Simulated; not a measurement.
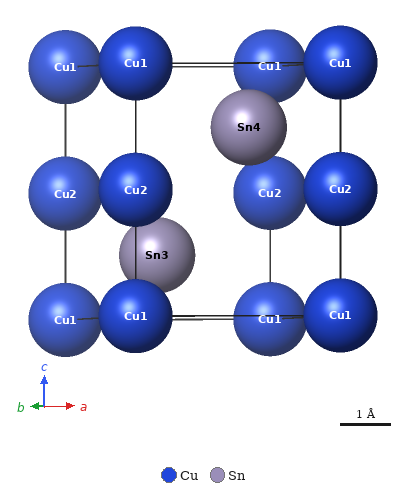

Figure 1. The input geometry (spheres-only view of the cell of the calculation, seen at an oblique angle; atoms are numbered from 1 in the order of the input). An atom can appear more than once, as a periodic image.

## CuSn: single-point calculation

CuSn (P6₃/mmc, 4 atoms in the cell), computed with DFT PBEsol, scalar-relativistic, plane waves, PAW, no spin polarisation.

The structure derives from an entry of the Crystallography Open Database. Figures and captions count atoms from 1; the log counts them from 0 in places.

Input file:
```yaml
crystal:
  lattice:
    - [4.1900007047, 0.0, 0.0]
    - [-2.0950003524, 3.6286470522, 0.0]
    - [0.0, 0.0, 5.0859989852]
  atoms:
    - { symbol: Cu, position: [0.0, 0.0, 0.0] }
    - { symbol: Cu, position: [0.0, 0.0, 0.5] }
    - { symbol: Sn, position: [0.3333333333, 0.6666666667, 0.25] }
    - { symbol: Sn, position: [0.6666666667, 0.3333333333, 0.75] }
basis:
  ecutwfc: 420
  ecutrho_ratio: 4
kpoints:
  mp_grid: { grid: [10, 10, 8] }
hamiltonian:
  xc: pbesol
scf:
  occupations: { method: gaussian, width: 0.05 }
output:
  forces: true
  stress: true
  eigenvalues: true
```

Hardware: 4 threads of Arm Neoverse V1, 24 GiB of memory available, shared host.

Launched with:
```bash
dft run input.yaml --threads 4 --pin off --max-ram 9216MiB --backend cpu --events-out ev --progress --plain --runs-dir out
```

The program's output:
```
Engine: dft, aarch64-unknown-linux-gnu
Pseudopotentials: kind: paw
Pseudopotential: Cu, paw, valence charge 19, recommended cutoff 420 eV (normal), Cu.paw
Pseudopotential: Sn, paw, valence charge 14, recommended cutoff 420 eV (normal), Sn.paw
Functional definition: PBEsol
  exchange = pbesol_x
  correlation = pbesol_c
Crystal: 4 atoms, lattice volume = 77.328 Å³
Basis set: ecut = 420 eV, 1487 PW (Γ), exchange–correlation on 60×60×72 points (8 copies of the dense FFT grid, shifted against one another)
Bands: 40, of which v1, the nominal top of the filled ones, is band 33 counted from 1 (32 counted from 0)
Symmetry: 24 space group operations
Space group: P63/mmc (ITA 194), of the structure as read, at distance tolerance 4.3e-5 Å
k-points: 70 of 800
Non-local potential: Cu, projectors of the file, l = 0: 3, l = 1: 2, l = 2: 3, l = 3: 1
Non-local potential: Sn, projectors of the file, l = 0: 2, l = 1: 2, l = 2: 2, l = 3: 2
PAW form: soft (Blöchl's): semilocal exchange-correlation on the pseudo side does not see the compensation charge
PAW frozen core: Cu, regenerated for the run's functional, and the local potential with it (the file was generated under x = pbe(κ = 0.804, μ = 0.2195149727645171), c = pbe(β = 0.06672455060314922))
PAW frozen core: Sn, regenerated for the run's functional, and the local potential with it (the file was generated under x = pbe(κ = 0.804, μ = 0.2195149727645171), c = pbe(β = 0.06672455060314922))
PAW one-centre angular grid: Cu, 590 points (default); XC on 64 Gauss nodes
PAW one-centre angular grid: Sn, 590 points (default); XC on 64 Gauss nodes
Initial density: superposition of atomic densities (neutral atoms: chi_scale 0, normalization atom), corrected by the library's trained network
Initial wavefunctions: pseudopotential atomic-orbital guess
Functional: x = pbesol(κ = 0.804, μ = 0.12345679012345678), c = pbesol(β = 0.046)
SCF iter   1: F=—  HF=-25077.258044 eV  |F-HF|=—  |Δ(HF+E_count)|=         —  Δρ=1.12e-2  dr2=5.66e-2  ethr=1.77e-3  ⟨swp⟩=6.5  Hψ=11209  notcnv=0  defer=17
preconditioner: auto → LDOS  [metal: Δε(μ)=0.011 eV  Ē_g=15.135 eV  σ=0.050 eV  W_gap=0.12  n_scr=22 (ndim 8)  ℏωp=29.9 eV  f_vac=0.014  D(μ)=2.05/eV (n_scr^D=20)  β→1.0]
SCF iter   2: F=—  HF=-25077.300343 eV  |F-HF|=—  |Δ(HF+E_count)|=   4.23e-2  Δρ=2.27e-2  dr2=2.21e-1  ethr=8.57e-5  ⟨swp⟩=2.0  Hψ=6008  notcnv=0  defer=152
SCF iter   3: F=—  HF=-25077.247745 eV  |F-HF|=—  |Δ(HF+E_count)|=   5.26e-2  Δρ=3.07e-3  dr2=4.56e-3  ethr=8.57e-5  ⟨swp⟩=2.0  Hψ=5296  notcnv=0  defer=152
SCF iter   4: F=—  HF=-25077.246817 eV  |F-HF|=—  |Δ(HF+E_count)|=   9.28e-4  Δρ=6.66e-4  dr2=2.21e-4  ethr=6.91e-6  ⟨swp⟩=2.0  Hψ=3975  notcnv=0  defer=152
SCF iter   5: F=—  HF=-25077.246770 eV  |F-HF|=—  |Δ(HF+E_count)|=   4.76e-5  Δρ=4.07e-5  dr2=7.25e-7  ethr=3.35e-7  ⟨swp⟩=2.1  Hψ=3588  notcnv=0  defer=152
SCF iter   6: F=—  HF=-25077.246770 eV  |F-HF|=—  |Δ(HF+E_count)|=   2.16e-8  Δρ=8.90e-6  dr2=5.88e-8  ethr=1.52e-10  ⟨swp⟩=9.6  Hψ=14036  notcnv=0
SCF iter   7: F=-25077.246770 eV  HF=-25077.246770 eV  |F-HF|=3.11e-9  |Δ(HF+E_count)|=   1.08e-8  Δρ=2.21e-6  dr2=3.99e-9  ethr=8.91e-11  ⟨swp⟩=2.3  Hψ=9469  notcnv=0
SCF 1 converged in 7 iterations: F = -25077.246770 eV  dr2 = 3.99e-9
  greatest PAW one-centre occupation: 1.000 electrons in one spin orbital (limit 2), on the Cu atom at site 1 (counted from 0), in its partial waves of l = 0
SCF converged after 7 iterations
Free energy (F): -25077.246770 eV
Harris-Foulkes:  -25077.246770 eV  (|F-HF|=3.11e-9)
Internal energy: -25077.244333 eV  (E = F + TS)
E sigma→0 (E₀):  -25077.245551 eV
Entropy (-TS):   -0.002437 eV (-0.609 meV/atom)
Fermi energy:    12.577002 eV
--- Per-component energies (eV) ---
  E_band       = -1005.631778
  E_kinetic    = 974.228172
  E_local      = -11806.674150  (includes V_loc(G=0)·N_el)
  E_nonlocal   = 723.427964
  E_hartree    = 5570.660314
  E_xc         = -935.657404
  E_vxc        = -423.691818  (∫ρ·V_xc dr)
  E_paw        = -11386.297052  (= ΣΔE_a)
  E_vpaw       = -1614.237202  (= ΣTr[D̂ρ^β])
  E_aug_tail   = 0.000553  (compensation charges beyond the density's cutoff)
  E_ewald      = -8217.914814
  E_core_change = 0.982084  (= ΣΔE_core)
  E_smearing   = -0.002437  (= −TS)
  E_closure    = 0.000000  (closes the sum)
  Σ components = -25077.246770   (vs F -25077.246770, Δ=0.00e0)
--- Forces (eV/Å), atoms counted from 1 ---
  atom   1  Cu     0.00000000     0.00000000     0.00000000
  atom   2  Cu     0.00000000     0.00000000     0.00000000
  atom   3  Sn     0.00000000     0.00000000     0.00000000
  atom   4  Sn    -0.00000000    -0.00000000     0.00000000
  max |Σ_I F_I| component: 2.31e-18 eV/Å
--- Stress (GPa, compression-positive) ---
       -4.113799       0.000000       0.000000
        0.000000      -4.113799       0.000000
        0.000000       0.000000      -5.089807
  P = ⅓ Tr σ = -4.4391 GPa (-44.391 kbar)
--- Band table (eV; the first three rows and the last of 70) ---
  k-point 0: bands = ["-100.2149", "-100.2100", "-57.7484", "-57.7484", "-57.7450", "-57.7431", "-57.7431", "-57.6850", "-8.7844", "-8.7844", "-8.7573", "-8.7193", "-8.7193", "-8.7140", "-8.7140", "-8.7102", "-8.6865", "-8.6865", "1.7203", "6.8573", "7.6621", "8.3661", "8.4042", "8.4042", "8.9585", "8.9585", "9.3575", "9.3575", "9.8672", "9.8672", "11.2789", "13.6580", "13.6580", "14.7946", "14.7946", "15.8685", "16.2336", "18.2198", "19.7230", "19.7230"]
  k-point 1: bands = ["-100.2147", "-100.2102", "-57.7482", "-57.7482", "-57.7433", "-57.7433", "-57.7428", "-57.6873", "-8.7842", "-8.7842", "-8.7553", "-8.7217", "-8.7217", "-8.7155", "-8.7155", "-8.7117", "-8.6828", "-8.6828", "1.8131", "6.0225", "8.4172", "8.4206", "8.4394", "8.4394", "8.9839", "8.9839", "9.3267", "9.3267", "9.8078", "9.8078", "11.4054", "13.7693", "13.7693", "14.8206", "14.8206", "15.9939", "16.2394", "17.8576", "19.3339", "19.3339"]
  k-point 2: bands = ["-100.2142", "-100.2107", "-57.7476", "-57.7476", "-57.7439", "-57.7439", "-57.7363", "-57.6938", "-8.7826", "-8.7826", "-8.7494", "-8.7370", "-8.7370", "-8.7161", "-8.7062", "-8.7062", "-8.6789", "-8.6789", "2.0909", "4.9558", "8.5413", "8.5413", "8.5752", "9.0572", "9.0572", "9.0782", "9.2335", "9.2335", "9.6593", "9.6593", "11.9503", "14.0650", "14.0650", "14.8790", "14.8790", "16.1233", "16.3536", "17.1803", "18.6509", "18.6509"]
  k-point 69: bands = ["-100.2125", "-100.2125", "-57.7458", "-57.7458", "-57.7458", "-57.7458", "-57.7150", "-57.7150", "-8.7619", "-8.7619", "-8.7448", "-8.7448", "-8.7099", "-8.7099", "-8.7027", "-8.7027", "-8.6976", "-8.6976", "5.2309", "5.2309", "7.8425", "7.8425", "8.3415", "8.3415", "9.0850", "9.0850", "9.2929", "9.2929", "9.3654", "9.3654", "9.9237", "9.9237", "10.3997", "10.3997", "17.8064", "17.8064", "19.6629", "19.6629", "20.6065", "20.6065"]
```

Results in brief:

```tsv
quantity	value
outcome	converged
space group (tolerance 0.01 Å)	P6₃/mmc (194)
electrons treated	66
free energy	−25077.2468 eV
Fermi energy	12.577 eV
gap on the k-point mesh	none (metallic)
pressure	−4.44 GPa
largest force (length of the vector)	under 0.001 eV/Å
wall time	4.9 s (CPU time 18 s)
peak memory	0.49 GiB
```
